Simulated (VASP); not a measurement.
# A VASP study of Cu2O (Cuprite) (r2SCAN): structure first, properties next

What structure and properties does r2SCAN give Cu2O (Cuprite), and how near are they to the measured ones? The steps: full relaxation (r2SCAN), single point with fields (r2SCAN), bands along the symmetry lines (r2SCAN), density of states (r2SCAN), zone-centre phonons (r2SCAN), independent-particle dielectric function (r2SCAN), band structure (HSE06) and bands along the symmetry lines (TB-mBJ). Left out of this account: 1 further run (core levels: core levels are not valid at this level). The start is a cell from a database of measured crystal structures.

Program: VASP 6.6.1. Level of theory: r2SCAN; plane waves and PAW (Cu, O), in the first sound run; inputs show where later runs differ. Results are calculated unless marked as measured.

The experiments to compare with:

For Cu2O, cuprite, simple cubic (powder, 293 K), “Phonons, Nature of Bonding and Their Relation to Anomalous Thermal Expansion Behavior of M2O (M=Au, Ag, Cu)” (2013, arxiv:1311.4701) quotes earlier work: lattice constant a (cubic lattice parameter) 4.268 Å [room-temperature value, includes thermal expansion effects].

“Importance of surface oxygen vacancies for ultrafast hot carrier relaxation and transport in Cu2O” (2021, arxiv:2103.03167) quotes from earlier work for Cu2O, cuprite (literature value for bulk): band gap (direct band gap, experimental column) 2.17 eV.

The database entry behind the starting cell differs from later determinations by our own check (0.1 to 0.3 % short, probably kX units), so it need not match the best structure at ambient conditions.

## 1. The structure

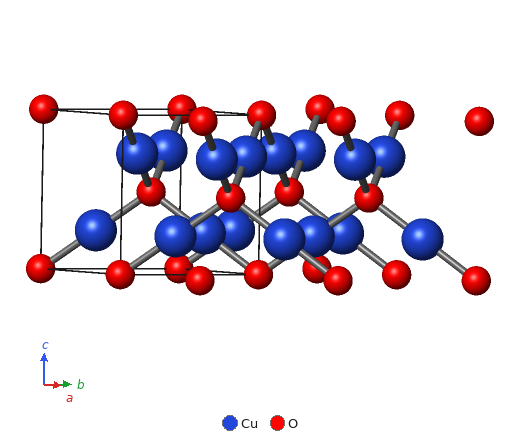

The starting structure, seen slightly off an axis (copper blue, oxygen red). 2×2×1 cells are drawn. Bonds to atoms that aren't drawn are left out. Some periodic images of atoms are drawn too.

As a file:

```cif
data_structure
_symmetry_space_group_name_H-M 'P 1'
_symmetry_Int_Tables_number 1
_cell_length_a 4.2600
_cell_length_b 4.2600
_cell_length_c 4.2600
_cell_angle_alpha 90.000
_cell_angle_beta 90.000
_cell_angle_gamma 90.000
_cell_volume 77.31
loop_
_atom_site_label
_atom_site_type_symbol
_atom_site_fract_x
_atom_site_fract_y
_atom_site_fract_z
_atom_site_occupancy
Cu1 Cu 0.25000 0.25000 0.25000 1
Cu2 Cu 0.25000 0.75000 0.75000 1
Cu3 Cu 0.75000 0.75000 0.25000 1
Cu4 Cu 0.75000 0.25000 0.75000 1
O5 O 0.00000 0.00000 0.00000 1
O6 O 0.50000 0.50000 0.50000 1
```

## 2. Full relaxation (r2SCAN)

The start need not lie at this functional's minimum. ISIF = 3 frees volume, shape and positions, and EDIFFG sets the threshold on forces and stress at which the search stops. r2SCAN adds the kinetic-energy density, costs more than a GGA and is run with LASPH.

File INCAR:

```
SYSTEM = Cu2O
PREC = Accurate
ENCUT = 520
EDIFF = 1E-06
NELM = 100
ISMEAR = 0
SIGMA = 0.05
LREAL = .FALSE.
ALGO = Normal
METAGGA = R2SCAN
LASPH = .TRUE.
NBANDS = 34
LORBIT = 11
LWAVE = .FALSE.
LCHARG = .FALSE.
KPAR = 4
IBRION = 2
NSW = 60
ISIF = 3
EDIFFG = -0.01
```

File POSCAR:

```
Cu2O
1.0
    4.2600000000      0.0000000000      0.0000000000
    0.0000000000      4.2600000000      0.0000000000
    0.0000000000      0.0000000000      4.2600000000
Cu O
4 2
Direct
    0.2500000000      0.2500000000      0.2500000000
    0.2500000000      0.7500000000      0.7500000000
    0.7500000000      0.7500000000      0.2500000000
    0.7500000000      0.2500000000      0.7500000000
    0.0000000000      0.0000000000      0.0000000000
    0.5000000000      0.5000000000      0.5000000000
```

File KPOINTS:

```
Automatic mesh
0
Gamma
5 5 5
0 0 0
```

Potentials, in the order of the species: Cu and O (PBE family, release 64).

Run with:

```
mpirun -np 4 vasp_std
```

The program printed:

```text
[banner, memory and clock lines left out]
running    4 mpi-ranks, on    1 nodes
 distrk:  each k-point on    1 cores,    4 groups
 distr:  one band on    1 cores,    1 groups

 POSCAR found type information on POSCAR CuO
 POSCAR found :  2 types and       6 ions
|                                                                             |
|               ----> ADVICE to this user running VASP <----                  |
|                                                                             |
|     You enforced a specific xc type in the INCAR file but a different       |
|     [... a line on the potential file left out ...]
|     I HOPE YOU KNOW WHAT YOU ARE DOING!                                     |
|                                                                             |

 LDA part: xc-table for (None), standard interpolation
 POSCAR, INCAR and KPOINTS ok, starting setup
 FFT: planning ... GRIDC
 FFT: planning ... GRID_SOFT
 FFT: planning ... GRID
 WAVECAR not read
 entering main loop
       N       E                     dE             d eps       ncg     rms          rms(c)
DAV:   1     0.498443939659E+03    0.49844E+03   -0.26182E+04   680   0.265E+03
DAV:   2     0.170319113068E+02   -0.48141E+03   -0.46665E+03   684   0.479E+02
DAV:   3    -0.701774907754E+02   -0.87209E+02   -0.84264E+02   924   0.230E+02
DAV:   4    -0.757364973968E+02   -0.55590E+01   -0.54773E+01  1040   0.649E+01
DAV:   5    -0.758027632909E+02   -0.66266E-01   -0.65968E-01   922   0.849E+00    0.183E+01
DAV:   6    -0.623073257124E+02    0.13495E+02   -0.77983E+01   890   0.173E+02    0.138E+01
DAV:   7    -0.579999871853E+02    0.43073E+01   -0.17369E+01   878   0.968E+01    0.346E+00
DAV:   8    -0.582128254249E+02   -0.21284E+00   -0.17639E+00   982   0.132E+01    0.159E+00
DAV:   9    -0.582634149061E+02   -0.50589E-01   -0.51274E-01   888   0.919E+00    0.172E+00
DAV:  10    -0.582067138649E+02    0.56701E-01   -0.30106E-01   830   0.107E+01    0.349E-01
DAV:  11    -0.582076547442E+02   -0.94088E-03   -0.12827E-02   924   0.134E+00    0.227E-01
DAV:  12    -0.582066591076E+02    0.99564E-03   -0.36738E-03   960   0.109E+00    0.505E-02
DAV:  13    -0.582066893098E+02   -0.30202E-04   -0.57545E-04  1034   0.345E-01    0.268E-02
DAV:  14    -0.582066779593E+02    0.11350E-04   -0.56440E-05   960   0.160E-01    0.463E-03
DAV:  15    -0.582066775002E+02    0.45916E-06   -0.12436E-05   840   0.222E-02    0.308E-03
DAV:  16    -0.582066773267E+02    0.17347E-06   -0.26303E-07   424   0.979E-03
   1 F= -.58206677E+02 E0= -.58206677E+02  d E =-.582067E+02
 curvature:   0.00 expect dE= 0.000E+00 dE for cont linesearch  0.000E+00
 trial: gam= 0.00000 g(F)=  0.112E-55 g(S)=  0.130E-05 ort = 0.000E+00 (trialstep = 0.100E+01)
 search vector abs. value=  0.130E-05
 reached required accuracy - stopping structural energy minimisation
```

The job ended after 24 s (4 MPI ranks of AMD EPYC 9R45, shared host; peak memory 0.69 GiB).

Lines that name or quote the potential files are left out of all logs, and their timing lines are given in words.

OUTCAR, selected parts (step 2):

```text
ion  position               nearest neighbor table
   1  0.250  0.250  0.250-   5 1.84   6 1.84
   2  0.250  0.750  0.750-   5 1.84   6 1.84
   3  0.750  0.750  0.250-   5 1.84   6 1.84
   4  0.750  0.250  0.750-   5 1.84   6 1.84
   5  0.000  0.000  0.000-   1 1.84   2 1.84   3 1.84   4 1.84
   6  0.500  0.500  0.500-   1 1.84   2 1.84   3 1.84   4 1.84

  LATTYP: Found a simple cubic cell.
 ALAT       =     4.2600000000

 Subroutine GETGRP returns: Found 48 space group operations
 (whereof 24 operations were pure point group operations)

The static configuration has the point symmetry T_d .
 The point group associated with its full space group is O_h .

 Found     10 irreducible k-points:

   k-points           NKPTS =     10   k-points in BZ     NKDIM =     10   number of bands    NBANDS=     34

   dimension x,y,z NGX =    32 NGY =   32 NGZ =   32
   dimension x,y,z NGXF=    64 NGYF=   64 NGZF=   64

   ENCUT  =  520.0 eV  38.22 Ry    6.18 a.u.   7.92  7.92  7.92*2*pi/ulx,y,z

   NELECT =      56.0000    total number of electrons

 k-points in reciprocal lattice and weights: Automatic mesh
   0.00000000  0.00000000  0.00000000       0.008
   0.20000000  0.00000000  0.00000000       0.048
   0.40000000  0.00000000  0.00000000       0.048
   0.20000000  0.20000000  0.00000000       0.096
   0.40000000  0.20000000  0.00000000       0.192
   0.40000000  0.40000000  0.00000000       0.096
   0.20000000  0.20000000  0.20000000       0.064
   0.40000000  0.20000000  0.20000000       0.192
   0.40000000  0.40000000  0.20000000       0.192
   0.40000000  0.40000000  0.40000000       0.064

 average (electrostatic) potential at core
       1 -71.5934       2 -71.5934       3 -71.5934       4 -71.5934       5 -75.6716
       6 -75.6716

 E-fermi :   4.8469

 k-point     1 :       0.0000    0.0000    0.0000
  band No.  band energies     occupation
    ...
     24       2.9434      2.00000
     25       2.9434      2.00000
     26       4.5951      2.00000
     27       4.5951      2.00000
     28       4.5951      2.00000
     29       5.3602      0.00000
     30       6.1043      0.00000
     31       6.1043      0.00000
     32      13.0576      0.00000
     33      13.0576      0.00000
    ...

 k-point     2 :       0.2000    0.0000    0.0000
  band No.  band energies     occupation
    ...
     24       2.9145      2.00000
     25       2.9145      2.00000
     26       3.5479      2.00000
     27       4.4998      2.00000
     28       4.4998      2.00000
     29       5.7112      0.00000
     30       6.7084      0.00000
     31       7.1927      0.00000
     32      12.4822      0.00000
     33      12.5731      0.00000
    ...

 k-point     3 :       0.4000    0.0000    0.0000
  band No.  band energies     occupation
    ...
     24       2.8340      2.00000
     25       3.2308      2.00000
     26       3.2308      2.00000
     27       4.2745      2.00000
     28       4.2745      2.00000
     29       6.6130      0.00000
     30       7.5114      0.00000
     31       8.1807      0.00000
     32      10.1931      0.00000
     33      12.5472      0.00000
    ...

  Total        0.0073431      0.0073431      0.0073431     -0.0000000     -0.0000000      0.0000000
  in kB        0.1521816      0.1521816      0.1521816     -0.0000000     -0.0000000      0.0000000
  external PRESSURE =       0.1521816 kB  Pullay stress =       0.0000000 kB

  energy-cutoff  :      520.00
  volume of cell :       77.31
      direct lattice vectors                 reciprocal lattice vectors
     4.260000000  0.000000000  0.000000000     0.234741784  0.000000000  0.000000000
     0.000000000  4.260000000  0.000000000     0.000000000  0.234741784  0.000000000
     0.000000000  0.000000000  4.260000000     0.000000000  0.000000000  0.234741784

 POSITION                                       TOTAL-FORCE (eV/Angst)
 -----------------------------------------------------------------------------------
      1.06500      1.06500      1.06500         0.000000     -0.000000     -0.000000
      1.06500      3.19500      3.19500        -0.000000     -0.000000      0.000000
      3.19500      3.19500      1.06500        -0.000000      0.000000      0.000000
      3.19500      1.06500      3.19500         0.000000      0.000000     -0.000000
      0.00000      0.00000      0.00000        -0.000000      0.000000      0.000000
      2.13000      2.13000      2.13000        -0.000000      0.000000      0.000000
 -----------------------------------------------------------------------------------
    total drift:                               -0.000000      0.000000      0.000000

  FREE ENERGIE OF THE ION-ELECTRON SYSTEM (eV)
  ---------------------------------------------------
  free  energy   TOTEN  =       -58.2066773267 eV

  energy  without entropy=      -58.2066773267  energy(sigma->0) =      -58.20667733

 reached required accuracy - stopping structural energy minimisation

 total charge
# of ion       s       p       d       tot
------------------------------------------
    1        0.433   0.335   9.248  10.017
    2        0.433   0.335   9.248  10.017
    3        0.433   0.335   9.248  10.017
    4        0.433   0.335   9.248  10.017
    5        1.551   3.511   0.000   5.062
    6        1.551   3.511   0.000   5.062
--------------------------------------------------
tot          4.835   8.363  36.994  50.191

[... 3 further parts left out ...]
```

CONTCAR:

```
Cu2O
   1.00000000000000
     4.2599999999999998    0.0000000000000000    0.0000000000000000
     0.0000000000000000    4.2599999999999998    0.0000000000000000
     0.0000000000000000    0.0000000000000000    4.2599999999999998
  Cu              O
     4     2
Direct
     0.2500000000000000    0.2500000000000000    0.2500000000000000
     0.2500000000000000    0.7500000000000000    0.7500000000000000
     0.7500000000000000    0.7500000000000000    0.2500000000000000
     0.7500000000000000    0.2500000000000000    0.7500000000000000
     0.0000000000000000    0.0000000000000000    0.0000000000000000
     0.5000000000000000    0.5000000000000000    0.5000000000000000
```

The gap is read on the k-mesh alone, so it is an upper bound where the band edges lie off the mesh. The PAW data sets were made with PBE, which is usual practice but a small mismatch for other functionals. The run keeps the 48 symmetry operations of its start, so it cannot find a distortion of lower symmetry.

Little changed from the start: no atom moved by 0.005 Å and no cell edge by 0.1 %.

A gap read on the k-mesh alone can miss the band edges.

This step gave:

- electrons: 56
- bands: 34
- irreducible k-points: 10
- symmetry operations: 48
- free energy (TOTEN): -58.2067 eV
- Fermi energy: 4.847 eV
- pressure: 0.01522 GPa
- metallic: no
- valence top at k: 0, 0, 0
- conduction bottom at k: 0, 0, 0
- least direct gap at k: 0, 0, 0
- SCF cycles over all ionic steps: 16
- gap on the k-mesh: 0.7651 eV
- least direct gap on the k-mesh: 0.7651 eV

It ends with forces that vanish by symmetry and a pressure of 0.02 GPa. The volume lies +0.0 % from that of the database's start.

## 3. Single point with fields (r2SCAN)

The relaxed cell gets a fresh self-consistent run, on a basis set for its own volume, to fix the density and to check the remaining stress.

INCAR, as its differences from that of step 2:

```diff
@@ -14,7 +14,5 @@
 LWAVE = .FALSE.
-LCHARG = .FALSE.
-KPAR = 4
-IBRION = 2
-NSW = 60
-ISIF = 3
-EDIFFG = -0.01
+LCHARG = .TRUE.
+ISIF = 2
+LELF = .TRUE.
+LVHAR = .TRUE.
```

POSCAR is that of step 2.

KPOINTS is that of step 2.

Run with:

```
mpirun -np 4 vasp_std
```

The program printed:

```text
[banner, memory and clock lines left out]
running    4 mpi-ranks, on    1 nodes
 distrk:  each k-point on    4 cores,    1 groups
 distr:  one band on    1 cores,    4 groups

 POSCAR found type information on POSCAR CuO
 POSCAR found :  2 types and       6 ions
 [... a notice as in an earlier step ...]

 LDA part: xc-table for (None), standard interpolation
|                                                                             |
|           W    W    AA    RRRRR   N    N  II  N    N   GGGG   !!!           |
|           W    W   A  A   R    R  NN   N  II  NN   N  G    G  !!!           |
|           W    W  A    A  R    R  N N  N  II  N N  N  G       !!!           |
|           W WW W  AAAAAA  RRRRR   N  N N  II  N  N N  G  GGG   !            |
|           WW  WW  A    A  R   R   N   NN  II  N   NN  G    G                |
|           W    W  A    A  R    R  N    N  II  N    N   GGGG   !!!           |
|                                                                             |
|     The number of bands has been changed from the values supplied in        |
|     The orbitals not found in the WAVECAR file will be initialized with     |
|     random numbers, which is usually adequate. For correlated               |
|     calculations, however, you should redo the groundstate calculation.     |
|     I found NBANDS = 34. Now, NBANDS = 36.                                  |
|                                                                             |

 POSCAR, INCAR and KPOINTS ok, starting setup
 FFT: planning ... GRIDC
 FFT: planning ... GRID_SOFT
 FFT: planning ... GRID
 WAVECAR not read
 entering main loop
       N       E                     dE             d eps       ncg     rms          rms(c)
DAV:   1     0.505625726374E+03    0.50563E+03   -0.25535E+04   720   0.249E+03
DAV:   2     0.159777712553E+02   -0.48965E+03   -0.46734E+03   732   0.462E+02
DAV:   3    -0.702709372642E+02   -0.86249E+02   -0.82745E+02   916   0.221E+02
DAV:   4    -0.757516428772E+02   -0.54807E+01   -0.53910E+01  1096   0.627E+01
DAV:   5    -0.758030703168E+02   -0.51427E-01   -0.51399E-01   952   0.775E+00    0.183E+01
DAV:   6    -0.623070381354E+02    0.13496E+02   -0.70938E+01   924   0.163E+02    0.138E+01
DAV:   7    -0.580145712403E+02    0.42925E+01   -0.16456E+01   940   0.920E+01    0.338E+00
DAV:   8    -0.582114888891E+02   -0.19692E+00   -0.15054E+00  1056   0.122E+01    0.158E+00
DAV:   9    -0.582614756606E+02   -0.49987E-01   -0.45445E-01   964   0.848E+00    0.169E+00
DAV:  10    -0.582062723466E+02    0.55203E-01   -0.25582E-01   860   0.961E+00    0.313E-01
DAV:  11    -0.582074662003E+02   -0.11939E-02   -0.11243E-02   940   0.117E+00    0.203E-01
DAV:  12    -0.582066679552E+02    0.79825E-03   -0.29736E-03  1024   0.935E-01    0.486E-02
DAV:  13    -0.582066879872E+02   -0.20032E-04   -0.37802E-04  1080   0.260E-01    0.251E-02
DAV:  14    -0.582066775643E+02    0.10423E-04   -0.43010E-05  1112   0.134E-01    0.266E-03
DAV:  15    -0.582066773886E+02    0.17573E-06   -0.10032E-05   824   0.189E-02    0.358E-03
DAV:  16    -0.582066772680E+02    0.12062E-06   -0.28243E-07   432   0.135E-02
   1 F= -.58206677E+02 E0= -.58206677E+02  d E =-.170270E-19
```

Elapsed: 21 s, on 4 MPI ranks; peak memory 0.48 GiB; 82 s of CPU time.

Parts of OUTCAR (step 3):

```text
 Found     10 irreducible k-points:

   k-points           NKPTS =     10   k-points in BZ     NKDIM =     10   number of bands    NBANDS=     36

   NELECT =      56.0000    total number of electrons

 E-fermi :   4.9043

 k-point     2 :       0.2000    0.0000    0.0000
  band No.  band energies     occupation
    ...
     24       2.9146      2.00000
     25       2.9146      2.00000
     26       3.5479      2.00000
     27       4.4998      2.00000
     28       4.4998      2.00000
     29       5.7112      0.00000
     30       6.7084      0.00000
     31       7.1927      0.00000
     32      12.4822      0.00000
     33      12.5731      0.00000
    ...

 k-point     3 :       0.4000    0.0000    0.0000
  band No.  band energies     occupation
    ...
     24       2.8340      2.00000
     25       3.2309      2.00000
     26       3.2309      2.00000
     27       4.2745      2.00000
     28       4.2745      2.00000
     29       6.6130      0.00000
     30       7.5114      0.00000
     31       8.1807      0.00000
     32      10.1931      0.00000
     33      12.5465      0.00000
    ...

  Total        0.0046448      0.0046448      0.0046448     -0.0000000     -0.0000000      0.0000000
  in kB        0.0962607      0.0962607      0.0962607     -0.0000000     -0.0000000      0.0000000
  external PRESSURE =       0.0962607 kB  Pullay stress =       0.0000000 kB

 POSITION                                       TOTAL-FORCE (eV/Angst)
 -----------------------------------------------------------------------------------
      1.06500      1.06500      1.06500         0.000000     -0.000000     -0.000000
      1.06500      3.19500      3.19500        -0.000000     -0.000000     -0.000000
      3.19500      3.19500      1.06500         0.000000     -0.000000      0.000000
      3.19500      1.06500      3.19500         0.000000      0.000000      0.000000
      0.00000      0.00000      0.00000        -0.000000      0.000000     -0.000000
      2.13000      2.13000      2.13000        -0.000000      0.000000     -0.000000
 -----------------------------------------------------------------------------------
    total drift:                               -0.000000      0.000000      0.000000

  FREE ENERGIE OF THE ION-ELECTRON SYSTEM (eV)
  ---------------------------------------------------
  free  energy   TOTEN  =       -58.2066772680 eV

  energy  without entropy=      -58.2066772680  energy(sigma->0) =      -58.20667727

[... 11 parts as in an earlier step ...]

[... 3 further parts left out ...]
```

This step gave:

- SCF cycles: 16
- bands: 36
- Fermi energy: 4.904 eV
- pressure: 0.009626 GPa

Valence electrons inside each PAW sphere by angular momentum. Sphere charges, by row:

| atom | s (e) | p (e) | d (e) | tot (e) |
| --- | --- | --- | --- | --- |
| Cu1 | 0.433 | 0.335 | 9.248 | 10.02 |
| Cu2 | 0.433 | 0.335 | 9.248 | 10.02 |
| Cu3 | 0.433 | 0.335 | 9.248 | 10.02 |
| Cu4 | 0.433 | 0.335 | 9.248 | 10.02 |
| O5 | 1.551 | 3.511 | 0 | 5.062 |
| O6 | 1.551 | 3.511 | 0 | 5.062 |

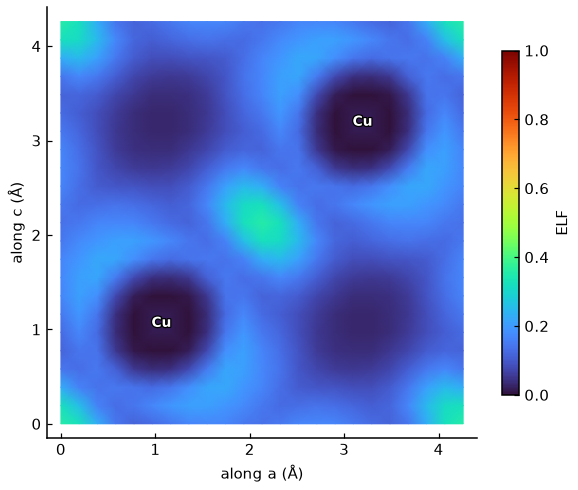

ELF in the ac plane at fractional y = 0.250, with atoms of Cu within 0.2 Å of it. It is the smooth field of the valence electrons, not physical close to the nuclei.

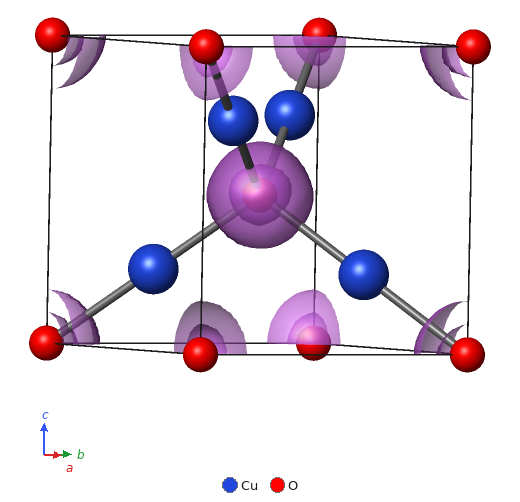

Surface of ELF = 0.76. Bonds to atoms that aren't drawn are left out.

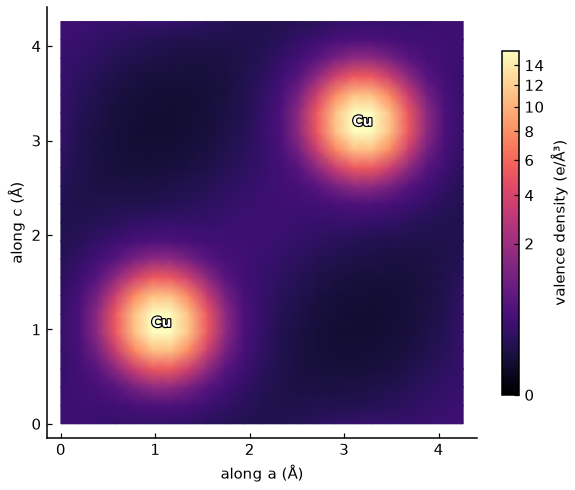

Valence density in the ac plane at fractional y = 0.250, with atoms of Cu within 0.2 Å of it. It is the smooth field of the valence electrons, not physical close to the nuclei. The colour scale is stretched toward low values.

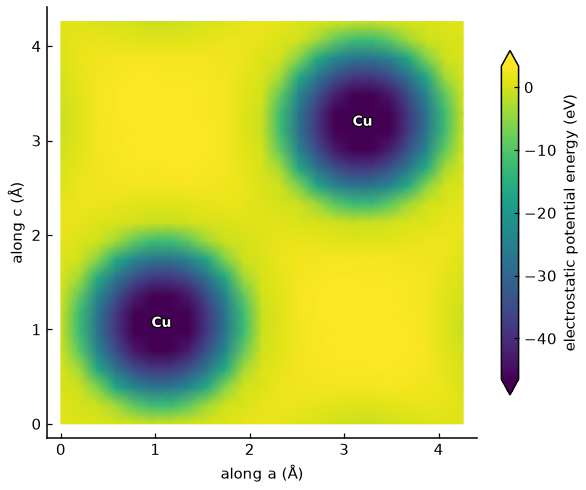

Electrostatic potential energy in the ac plane at fractional y = 0.250, with atoms of Cu within 0.2 Å of it. With pseudopotentials it is smooth inside the atoms' cores, unlike the true potential.

In this run the pressure is 0.01 GPa, small enough to go on.

(Continued in part 2 of 5.)

[Lines on the potential files, build, host, timing and source positions are cut from VASP's logs without a mark.]

[Logs are printed without paths, hosts, clocks, repeated set-up lines and the standing remarks that a program may print on its own settings, such as how far it seeks lower states.]

[Hosts, paths, dates, database ids (printed as entryN), source tags and the programs' standing remarks are cut or masked in the printed files.]

[A measured line is paired with the nearest computed mode of its activity, which favours agreement.]

[In band tables of VASP the shares of atoms and orbitals are scaled to a sum of 1 inside the atoms' spheres.]
